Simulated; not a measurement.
# SiN (doublet): trial inputs and their diagnosis at distance Si1–N2 = 1.375 Å

2 inputs are run for SiN (doublet) as typed; the log has to tell whether the result can be used and what must change.

Computed with an electronic-structure code, Gaussian basis. Level: the settings change from run to run.

### Step 1. The geometry

The geometry derives from a PBE0/def2-TZVP stationary point (not a proven minimum). One bond is set to the value named and the two fragments are kept rigid.

2 atoms, charge 0, spin multiplicity 2.

Atoms are counted from 1 here; the program's logs count them from 0.

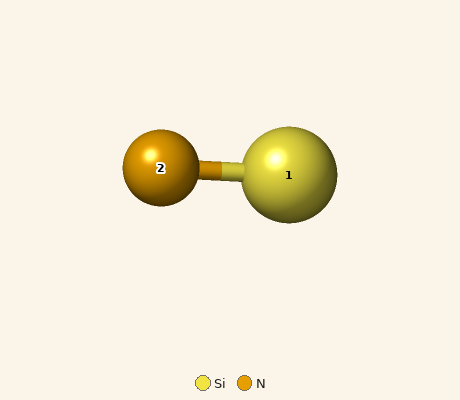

The structure; silicon yellow, nitrogen amber; atoms are numbered from 1 in the order of the file.

### Step 2. Attempt 1

Contents of in.yaml:

```yaml
crystal:
  periodic: [false, false, false]
  atoms:
    - {symbol: Si, position_ang: [0.000000, 0.000000, 0.000000]}
    - {symbol: N, position_ang: [0.000000, 0.000000, 1.375000]}
basis:
  gaussian: {orbitals: cc-pVDZ}
magnetization: {spin_polarized: false, initial_magnetization: 1}
hamiltonian: {xc: r2scan}
correlation: {method: sc_nevpt2, electrons: outside_noble_gas, active_space: {window: {electrons: 3, orbitals: 3}}}
scf: {lower_state_search: full}
```

On the command line:

```
$ dft run in.yaml --threads 1 --pin off --events-out ev --progress --plain --max-ram 2393MiB
```

The log of the run:

```text
Error: invalid value for `correlation.active_space`: it starts from restricted Hartree–Fock orbitals; set hamiltonian.xc: hf without magnetization.spin_polarized
```

Run time: 0.03 s. Hardware: 1 thread of Arm Neoverse V1, shared host.

What is wrong: The run was refused. An active space is asked on a functional's orbitals. Cure: start from Hartree-Fock.

### Step 3. Attempt 2

Contents of in.yaml:

```yaml
crystal:
  periodic: [false, false, false]
  atoms:
    - {symbol: Si, position_ang: [0.000000, 0.000000, 0.000000]}
    - {symbol: N, position_ang: [0.000000, 0.000000, 1.375000]}
basis:
  gaussian: {orbitals: 6-31G, fitting: {mean_field: def2-universal-jkfit}}
magnetization: {spin_polarized: false, initial_magnetization: 5}
hamiltonian: {pseudopotentials: {relativity: scalar}}
correlation: {method: fic_mrcisd_q_relaxed, electrons: outside_noble_gas, active_space: {window: {electrons: 5, orbitals: 7}}}
```

The command is unchanged.

The log of the run:

```text
Functional definition: HF
  name "HF"
  cite "Fock, Z. Phys. 61, 126 (1930) doi:10.1007/BF01340294"
  parent pbe
  exchange = exact_x
  correlation = 0
205 factors; integrals over basis functions are off by at most 8.9e-4 eV
mean field evaluation 1: about -9343.9790 eV, gradient 1.1e1 eV
mean field evaluation 2: about -9345.1314 eV, gradient 7.3e0 eV
mean field evaluation 4: about -9345.4260 eV, gradient 1.3e0 eV
mean field evaluation 8: about -9345.4530 eV, gradient 2.5e-6 eV
mean field evaluation 16: about -9345.3994 eV, gradient 3.1e0 eV
mean field evaluation 32: about -9345.1425 eV, gradient 8.9e-3 eV
mean field -9345.45299971 eV, -343.4390631639 hartree, gradient 2.5e-6 eV, S^2 8.750000; 7 other end points of the search recorded, 0 dependent functions left out
reference -9345.45299971 eV, -343.4390631639 hartree; 13, 8 occupied and 9, 14 virtual orbitals, 205 factors
state -9345.55651167 eV, -343.4428671580 hartree
contracted CI cycle   1: correlation 0.00000000 eV, 0.0000000000 hartree, residual 1.09e1 eV
contracted CI cycle   2: correlation -1.76139150 eV, -0.0647299437 hartree, residual 1.98e0 eV
contracted CI cycle   3: correlation -1.85376419 eV, -0.0681245773 hartree, residual 7.40e-1 eV
contracted CI cycle   4: correlation -1.86871953 eV, -0.0686741761 hartree, residual 3.49e-1 eV
contracted CI cycle   5: correlation -1.87355007 eV, -0.0688516951 hartree, residual 1.87e-1 eV
contracted CI cycle   6: correlation -1.87462184 eV, -0.0688910821 hartree, residual 7.73e-2 eV
contracted CI cycle   7: correlation -1.87476292 eV, -0.0688962667 hartree, residual 2.29e-2 eV
contracted CI cycle   8: correlation -1.87477472 eV, -0.0688967003 hartree, residual 6.84e-3 eV
contracted CI cycle   9: correlation -1.87477604 eV, -0.0688967488 hartree, residual 2.78e-3 eV
contracted CI cycle  10: correlation -1.87477627 eV, -0.0688967573 hartree, residual 1.05e-3 eV
state -9345.55651167 eV, -343.4428671580 hartree; corrected -9347.51604501 eV, -343.5148786802 hartree
Total energy: -9347.51604501 eV, -343.5148786802 hartree
Relativity: scalar
```

Wall time 1.5 s (1 thread of Arm Neoverse V1, shared host).

What is wrong: The run converged, which proves nothing about the input. Far too many unpaired electrons are asked for. Its energy belongs to the state of multiplicity 6, not to the doublet that was meant. To mend it, set initial_magnetization to that of the wanted state.

### Step 4. Summary

| attempt | level | ended | cause | time |
| --- | --- | --- | --- | --- |
| 1 | NEVPT2(3,3)/cc-pVDZ | refused | an active space is asked on a functional's orbitals | 0.03 s |
| 2 | MRCISD+Q(relaxed)(5,7)/6-31G | converged | far too many unpaired electrons are asked for | 1.5 s |

1 refused, 1 converged. The input that converges on a wrong geometry or spin is the dangerous one: no error points at it, so geometry and ⟨S²⟩ have to be checked.
